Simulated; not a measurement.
# NH− (quartet): correlated methods under varied settings at distance N1–H2 = 2.828 Å

Aim: run NH− (quartet) at one geometry under a spread of methods and options, and see what each costs and gives.

Method: the settings change from run to run; program: unnamed code, Gaussian basis.

13 further runs of the same task are left out: 12 that didn't finish, 1 set aside as unsound or not needed. Runs told in other sessions of the task aren't counted.

### 1 What is computed

The geometry derives from a PBE0/def2-TZVPD stationary point (not a proven minimum). One bond is set to the value named and the two fragments are kept rigid.

2 atoms, charge -1, spin multiplicity 4.

Atoms are counted from 1 here; the program's logs count them from 0.

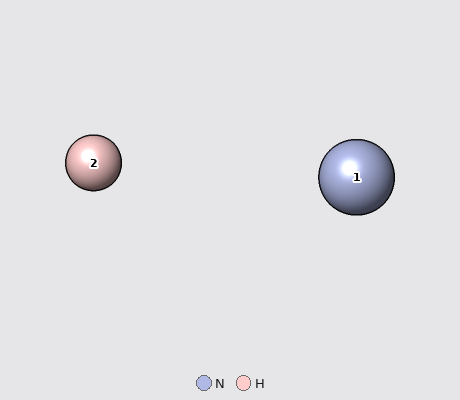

The geometry (nitrogen light blue, hydrogen pink); atoms are numbered from 1 in the order of the file.

### 2 BCCD/6-31++G**

Contents of in.yaml:

```yaml
crystal:
  periodic: [false, false, false]
  atoms:
    - {symbol: N, position_ang: [0.000000, 0.000000, 0.000000]}
    - {symbol: H, position_ang: [0.000000, 0.000000, 2.828000]}
basis:
  gaussian: {orbitals: "6-31++G**"}
total_charge: -1
magnetization: {spin_polarized: false, initial_magnetization: 3}
hamiltonian: {xc: {name: B3LYP}, pseudopotentials: {relativity: scalar}}
correlation: {method: bccd, electrons: valence}
```

Started as:

```
$ dft run in.yaml --threads 1 --pin off --events-out ev --progress --plain --max-ram 2393MiB
```

The log of the run, shortened:

```text
Functional definition: B3LYP
  name "B3LYP"
  cite "Stephens, Devlin, Chabalowski & Frisch, J. Phys. Chem. 98, 11623 (1994) doi:10.1021/j100096a001"
  cite "Becke, Phys. Rev. A 38, 3098 (1988) doi:10.1103/PhysRevA.38.3098"
  cite "Lee, Yang & Parr, Phys. Rev. B 37, 785 (1988) doi:10.1103/PhysRevB.37.785"
  cite "Vosko, Wilk & Nusair, Can. J. Phys. 58, 1200 (1980) doi:10.1139/p80-159"
[...]
228 factors; integrals over basis functions are off by at most 9.5e-4 eV
[...]
mean field -1501.10082141 eV, -55.1644377041 hartree, gradient 2.2e-6 eV, S^2 3.750000; 5 other end points of the search recorded, 0 dependent functions left out
[...]
1 core orbitals not correlated: weight in the atoms' cores, before any rotation towards them, 1.000 or more for the frozen orbitals, at most 0.000 for the correlated occupied ones
reference -1492.82286273 eV, -54.8602283336 hartree; 5, 2 occupied and 19, 22 virtual orbitals, 228 factors
second order -3.22287920 eV of doubles, -0.48084267 eV of singles
cycle   1  -4.01958215 eV  change   -3.1e-1 eV  update   7.1e-2
[...]
cycle  15  -4.25725510 eV  change    3.2e-6 eV  update   6.1e-6
Total energy: -1497.08011783 eV, -55.0166795728 hartree
Relativity: scalar
```

It took 1.1 s on 1 thread of AMD EPYC 7B13, shared host.

From the report: correlation -4.2573 eV; largest double amplitude 0.11.

### 3 NEVPT2(7,6)/6-31++G**

Contents of in.yaml:

```yaml
crystal:
  periodic: [false, false, false]
  atoms:
    - {symbol: N, position_ang: [0.000000, 0.000000, 0.000000]}
    - {symbol: H, position_ang: [0.000000, 0.000000, 2.828000]}
basis:
  gaussian: {orbitals: "6-31++G**"}
total_charge: -1
magnetization: {spin_polarized: false, initial_magnetization: 3}
correlation: {method: sc_nevpt2, electrons: valence, active_space: {window: {electrons: 7, orbitals: 6}, states: [{multiplicity: 4, weights: [0.5, 1, 0.5, 0.5]}, {multiplicity: 6, weights: [1]}], root: 1}}
```

Same command.

The log of the run, shortened:

```text
Functional definition: HF
  name "HF"
  cite "Fock, Z. Phys. 61, 126 (1930) doi:10.1007/BF01340294"
  parent pbe
[...]
367 factors; integrals over basis functions are off by at most 2.5e-7 eV
[...]
mean field -1493.02648679 eV, -54.8677113798 hartree, gradient 1.5e-6 eV, S^2 3.750000; 7 other end points of the search recorded, 0 dependent functions left out
reference -1493.02648679 eV, -54.8677113798 hartree; 6, 3 occupied and 19, 22 virtual orbitals, 367 factors
state -1492.34972856 eV, -54.8428409736 hartree
state -1490.96222401 eV, -54.7918511219 hartree
state -1490.59446631 eV, -54.7783362757 hartree
state -1490.45653295 eV, -54.7732673184 hartree
state -1492.34972856 eV, -54.8428409736 hartree; corrected -1495.37179467 eV, -54.9538998549 hartree
state -1490.96222401 eV, -54.7918511219 hartree; corrected -1494.11817450 eV, -54.9078301632 hartree
state -1490.59446631 eV, -54.7783362757 hartree; corrected -1494.25988898 eV, -54.9130380744 hartree
state -1490.45653295 eV, -54.7732673184 hartree; corrected -1493.99312795 eV, -54.9032347871 hartree
state -1489.93008397 eV, -54.7539206750 hartree
state -1489.93008397 eV, -54.7539206750 hartree; corrected -1492.52669866 eV, -54.8493445047 hartree
Total energy: -1494.11817450 eV, -54.9078301632 hartree
```

Run time: 1.2 s. Hardware: 1 thread of AMD EPYC 7B13, shared host.

From the report: 90 determinants; active occupations (of the averaged states) 2.00, 1.25, 1.14, 1.14, 1.09, 0.37.

### 4 MRCISD+Q(3,6)/6-31++G**

Contents of in.yaml:

```yaml
crystal:
  periodic: [false, false, false]
  atoms:
    - {symbol: N, position_ang: [0.000000, 0.000000, 0.000000]}
    - {symbol: H, position_ang: [0.000000, 0.000000, 2.828000]}
basis:
  gaussian: {orbitals: "6-31++G**"}
total_charge: -1
magnetization: {spin_polarized: false, initial_magnetization: 3}
correlation: {method: fic_mrcisd_q, electrons: all, active_space: {window: {electrons: 3, orbitals: 6}, states: [{multiplicity: 4, weights: [1, 1, 1, 0.5]}], root: 0}}
accuracy: high
```

Launched as before.

The log of the run, shortened:

```text
Functional definition: HF
  name "HF"
  cite "Fock, Z. Phys. 61, 126 (1930) doi:10.1007/BF01340294"
  parent pbe
[...]
398 factors; integrals over basis functions are off by at most 2.9e-9 eV
[...]
mean field -1493.02648679 eV, -54.8677113800 hartree, gradient 6.6e-8 eV, S^2 3.750000; 7 other end points of the search recorded, 0 dependent functions left out
reference -1493.02648679 eV, -54.8677113800 hartree; 6, 3 occupied and 19, 22 virtual orbitals, 398 factors
state -1490.75114813 eV, -54.7840942263 hartree
state -1487.03112689 eV, -54.6473859672 hartree
state -1486.94769755 eV, -54.6443199957 hartree
state -1484.95513945 eV, -54.5710948360 hartree
contracted CI cycle   1: correlation 0.00000000 eV, 0.0000000000 hartree, residual 1.89e1 eV
contracted CI cycle   2: correlation -3.83091681 eV, -0.1407835959 hartree, residual 3.04e0 eV
contracted CI cycle   3: correlation -4.01104952 eV, -0.1474033511 hartree, residual 1.08e0 eV
[...]
contracted CI cycle  76: correlation -4.89400888 eV, -0.1798515091 hartree, residual 1.61e-7 eV
contracted CI cycle  77: correlation -4.89400888 eV, -0.1798515091 hartree, residual 2.27e-7 eV
contracted CI cycle  78: correlation -4.89400888 eV, -0.1798515091 hartree, residual 2.77e-7 eV
contracted CI cycle  79: correlation -4.89400888 eV, -0.1798515091 hartree, residual 9.74e-8 eV
state -1483.44020281 eV, -54.5154219415 hartree; corrected -1492.15309372 eV, -54.8356147764 hartree
state -1492.12481254 eV, -54.8345754624 hartree; corrected -1496.54829148 eV, -54.9971353150 hartree
state -1484.92554847 eV, -54.5700073877 hartree; corrected -1495.40278898 eV, -54.9550388745 hartree
state -1483.74345828 eV, -54.5265663744 hartree; corrected -1494.69559134 eV, -54.9290498406 hartree
state -1483.44020281 eV, -54.5154219415 hartree; corrected -1492.15309372 eV, -54.8356147764 hartree
WARN: the results are in doubt because another end's mean lies 1.341 eV lower, and its corrected mean 3.350 eV higher
Total energy: -1496.54829148 eV, -54.9971353150 hartree
In doubt: another end's mean lies 1.341 eV lower, and its corrected mean 3.350 eV higher
```

It took 9 s on 1 thread of AMD EPYC 7B13, shared host.

From the report: 12 determinants; active occupations (of the averaged states) 1.00, 0.85, 0.43, 0.43, 0.29, 0.00. Mind the lines of doubt at the end of the log.

### 5 CCSDT(Q) on ROHF/6-31++G**

Contents of in.yaml:

```yaml
crystal:
  periodic: [false, false, false]
  atoms:
    - {symbol: N, position_ang: [0.000000, 0.000000, 0.000000]}
    - {symbol: H, position_ang: [0.000000, 0.000000, 2.828000]}
basis:
  gaussian: {orbitals: "6-31++G**"}
total_charge: -1
magnetization: {spin_polarized: false, initial_magnetization: 3}
correlation: {method: ccsdt_q, electrons: outside_noble_gas, diis_vectors: 1}
output: {forces: true}
```

The command is unchanged.

The log of the run, shortened:

```text
Functional definition: HF
  name "HF"
  cite "Fock, Z. Phys. 61, 126 (1930) doi:10.1007/BF01340294"
  parent pbe
[...]
367 factors; integrals over basis functions are off by at most 2.5e-7 eV
[...]
mean field -1493.02648679 eV, -54.8677113798 hartree, gradient 1.5e-6 eV, S^2 3.750000; 7 other end points of the search recorded, 0 dependent functions left out
[...]
determinant -1493.02648679 eV, -54.8677113798 hartree, with singles and doubles -1496.34937321 eV, -54.9898252034 hartree
determinant -1491.36255337 eV, -54.8065629546 hartree, with singles and doubles -1495.09671280 eV, -54.9437907825 hartree
1 core orbitals not correlated: weight in the atoms' cores, before any rotation towards them, 1.000 or more for the frozen orbitals, at most 0.000 for the correlated occupied ones
reference -1493.02648679 eV, -54.8677113798 hartree; 5, 2 occupied and 19, 22 virtual orbitals, 367 factors
second order -2.51497526 eV of doubles, -0.06438484 eV of singles
cycle   1  -3.06671915 eV  change   -4.9e-1 eV  update   6.5e-2
[...]
cycle  66  -3.39684351 eV  change   -8.1e-8 eV  update   2.1e-7
perturbative correction -0.00217968 eV, -0.0000801017 hartree
[...]
Total energy: -1496.42550997 eV, -54.9926231779 hartree
Atom 0 at     0.000000     0.000000     0.000000 Å, force    -0.000000     0.000000     0.089502 eV/Å
Atom 1 at     0.000000     0.000000     2.828000 Å, force    -0.000000     0.000000    -0.089502 eV/Å
Dipole moment:     0.000000    -0.000000    -2.089586 e Å
```

Wall time 17 s (1 thread of AMD EPYC 7B13, shared host); peak memory 0.25 GiB.

From the report: correlation -3.3990 eV; T1 0.059; largest double amplitude 0.12.

### 6 CCSDT(Q)/6-31++G**

in.yaml, as its differences from that of step 5:

```diff
@@ -9,3 +9,3 @@
 magnetization: {spin_polarized: false, initial_magnetization: 3}
-correlation: {method: ccsdt_q, electrons: outside_noble_gas, diis_vectors: 1}
-output: {forces: true}
+hamiltonian: {xc: {name: B3LYP}}
+correlation: {method: ccsdt_q, electrons: all}
```

The command is unchanged.

The log of the run, shortened:

```text
Functional definition: B3LYP
  name "B3LYP"
  cite "Stephens, Devlin, Chabalowski & Frisch, J. Phys. Chem. 98, 11623 (1994) doi:10.1021/j100096a001"
  cite "Becke, Phys. Rev. A 38, 3098 (1988) doi:10.1103/PhysRevA.38.3098"
  cite "Lee, Yang & Parr, Phys. Rev. B 37, 785 (1988) doi:10.1103/PhysRevB.37.785"
  cite "Vosko, Wilk & Nusair, Can. J. Phys. 58, 1200 (1980) doi:10.1139/p80-159"
[...]
367 factors; integrals over basis functions are off by at most 2.5e-7 eV
[...]
mean field -1500.35077392 eV, -55.1368739674 hartree, gradient 2.1e-6 eV, S^2 3.750000; 5 other end points of the search recorded, 0 dependent functions left out
[...]
reference -1492.06968870 eV, -54.8325496985 hartree; 6, 3 occupied and 19, 22 virtual orbitals, 367 factors
second order -3.30157842 eV of doubles, -0.50333999 eV of singles
cycle   1  -4.05709899 eV  change   -2.5e-1 eV  update   7.0e-2
[...]
cycle  22  -4.42350871 eV  change   -4.4e-7 eV  update   7.8e-7
perturbative correction -0.00467264 eV, -0.0001717163 hartree
Total energy: -1496.49787005 eV, -54.9952823616 hartree
```

Run time: 4.8 s. Hardware: 1 thread of AMD EPYC 7B13, shared host.

From the report: correlation -4.4282 eV; T1 0.062; largest double amplitude 0.15. The orbitals are Kohn-Sham ones, so correlation energy and T1 don't compare with those on Hartree-Fock orbitals.

### 7 The runs in one table

Where basis and cores are those of an earlier FCI/6-31++G** run (-1496.4249 eV), and the records show the same count of frozen orbitals and kind of state, the miss against it is given; a blank cell means that this couldn't be shown. † marks a result that the program doubts.

| level | correlated | functions | energy (eV) | from FCI (meV) | time |
| --- | --- | --- | --- | --- | --- |
| BCCD/6-31++G** (on B3LYP orbitals, relativity set) | valence | 25 | -1497.0801 |  | 1.1 s |
| NEVPT2(7,6)/6-31++G** (excited root 1 of an average) | valence | 25 | -1494.1182 |  | 1.2 s |
| MRCISD+Q(3,6)/6-31++G** (lowest root of an average) † | all | 25 | -1496.5483 |  | 9 s |
| CCSDT(Q) on ROHF/6-31++G** | outside noble gas | 25 | -1496.4255 | -0.6 | 17 s |
| CCSDT(Q)/6-31++G** (on B3LYP orbitals) | all | 25 | -1496.4979 |  | 4.8 s |

### 8 What came out

| quantity | value |
| --- | --- |
| runs | 5 |
| quickest | BCCD/6-31++G** (on B3LYP orbitals, relativity set), 1.1 s |
| slowest | CCSDT(Q) on ROHF/6-31++G**, 17 s |

**Reading.** Total energies in different bases, with other cores or another treatment of relativity can't be set against each other. CCSDT(Q) on ROHF/6-31++G** took 16 times as long as BCCD/6-31++G** (on B3LYP orbitals, relativity set); the jobs differ in more than the method.
